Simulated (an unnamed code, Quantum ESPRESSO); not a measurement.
**VS2 monolayer: the Hubbard U worked by hand**

What arithmetic lies between the response of the shell of VS2 monolayer and its U?

Main program and level: unnamed code; PBE, U by linear response; plane waves, U on orthogonalised atomic orbitals unless named otherwise, collinear spin, no spin–orbit coupling.

## 1. The structure

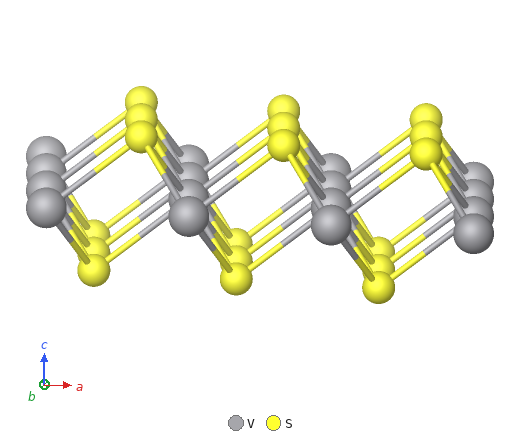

The starting structure, seen nearly edge on (vanadium grey, sulfur yellow). 3×3×1 cells are drawn. Some periodic images of atoms are drawn too.

The cell holds 3 atoms: 1 V and 2 S. Its edges and angles: a = 3.270 Å, b = 3.270 Å, c = 17.840 Å, α = 90.0°, β = 90.0°, γ = 120.0°. It derives from VS2. one layer cut from the bulk crystal, unrelaxed, 15 A of vacuum. Vacuum lies along c.

The cell comes from a database of computed structures, and need not be the one that the compound takes in experiment.

## 2. The response run

The input, input.yaml:

```yaml
crystal:
  lattice:
    - [3.269665028, 2.89e-07, 0.0]
    - [-1.634832764, 2.831612832, 0.0]
    - [0.0, 0.0, 17.840478]
  atoms:
    - { symbol: V, position: [0.0, 0.0, 0.5], spin: 1.3 }
    - { symbol: S, position: [0.333333333, 0.666666667, 0.420392] }
    - { symbol: S, position: [0.666666667, 0.333333333, 0.579608] }
magnetization:
  spin_polarized: true
kpoints:
  mp_grid: { grid: [6, 6, 1] }
hamiltonian:
  xc: pbe
  hubbard:
    sites: [{ species: V, l: d, u_eff: linear-response }]
    projectors: ortho-atomic
    lr: { qmesh: [2, 2, 1] }
  pseudopotentials: { kind: nc, accuracy: standard }
scf:
  occupations: { method: fermi_dirac, width: 0.05 }
output:
  eigenvalues: true
basis:
  ecutwfc: 1034.03
```

Launch:

```bash
> dft run input.yaml --threads 4 --pin off --max-ram 8192MiB --backend cpu --events-out ev --progress --plain --runs-dir out
```

Numbers of over 12 decimals in the logs are rounded to 6 here.

The program printed:

```text
Warning: basis.ecutwfc = 1034.03 eV is below the records' recommended 1142.878222 eV, and the density's cutoff is lower with it unless basis.ecutrho_ratio is high enough to keep the records' density cutoff: compare with a run at a higher cutoff
Engine: dft, aarch64-unknown-linux-gnu
Pseudopotentials: kind: nc
[...]
k-point 1 ↑: bands = [... 9 lower, -3.4352, -2.9701, -2.2003, -1.9240, -0.4907, -0.1569, 0.9804, 1.7908, ... 1 higher]
  k-point 2 ↑: bands = [... 9 lower, -4.2316, -3.3598, -2.7930, -2.3633, -0.5527, -0.2064, 1.1640, 1.8519, ... 1 higher]
  k-point 12 ↓: bands = [... 9 lower, -3.7468, -3.3216, -2.6156, 0.1106, 1.3625, 2.8214, 2.8428, 3.5511, ... 1 higher]
Occupation matrices written to <dir>
[key lines of the parts left out:]
SCF converged after 3 iterations
Magnetization: 1.1106 μB (13.0553 up, 11.9447 down)
Free energy (F): -2605.311614 eV
Fermi energy:    -1.237769 eV
```

The job ended after 62 s (4 threads of Arm Neoverse V2, shared host; peak memory 1.1 GiB).

The cell holds one V shell, so at each wavevector the bare response χ₀ and the screened one χ are single numbers (electrons per eV of shift):

| q (fractions) | weight | χ₀ | χ |
| --- | --- | --- | --- |
| 0 0 0 | 0.25 | -0.7324 | -0.2057 |
| 0 -0.5 0 | 0.75 | -1.95 | -0.1782 |

## 3. U from the wavevectors

In the supercell that the mesh stands for, the matrices χ₀ and χ are diagonal in q. The on-site element of χ₀⁻¹ − χ⁻¹ is then the weighted mean of 1/χ₀(q) − 1/χ(q):

| q | 1/χ₀ | 1/χ | difference (eV) | × weight |
| --- | --- | --- | --- | --- |
| 0 0 0 | -1.365 | -4.861 | 3.496 | 0.874 |
| 0 -0.5 0 | -0.513 | -5.612 | 5.099 | 3.824 |

The sum is U = 4.70 eV.

## 4. Outcome

```
U by hand                          : 4.70 eV
the program's plain matrix element : 4.70 eV
the U that it reports              : 4.76 eV
```

What this shows: The hand sum gives 4.70 eV against the program's plain element of 4.70 eV; it reports 4.76 eV, after a correction for the finite mesh. The point q = 0 alone, where all images are shifted together, would give 3.50 eV. Inverting the averaged responses instead, 1/⟨χ₀⟩ − 1/⟨χ⟩ = 4.80 eV, leaves out how a shift on one site moves its neighbours. U belongs to the state on which the response was measured and to the projectors (ortho-atomic); the state printed in the log is the closing SCF at the computed U.

[Logs and program files are shortened in this print: banners, set-up blocks, solver, clock and traceback lines can be left out without a mark of their own.]

[Logs are printed without paths, hosts, clocks, repeated set-up lines and the standing remarks that a program may print on its own settings, such as how far it seeks lower states.]

[Hosts, paths, dates, database ids (printed as entryN), source tags and the programs' standing remarks are cut or masked in the printed files.]

[Where a cell is said to come from a database of computed structures, the database is the Materials Project.]

[This study's Quantum ESPRESSO runs used version 7.5.]
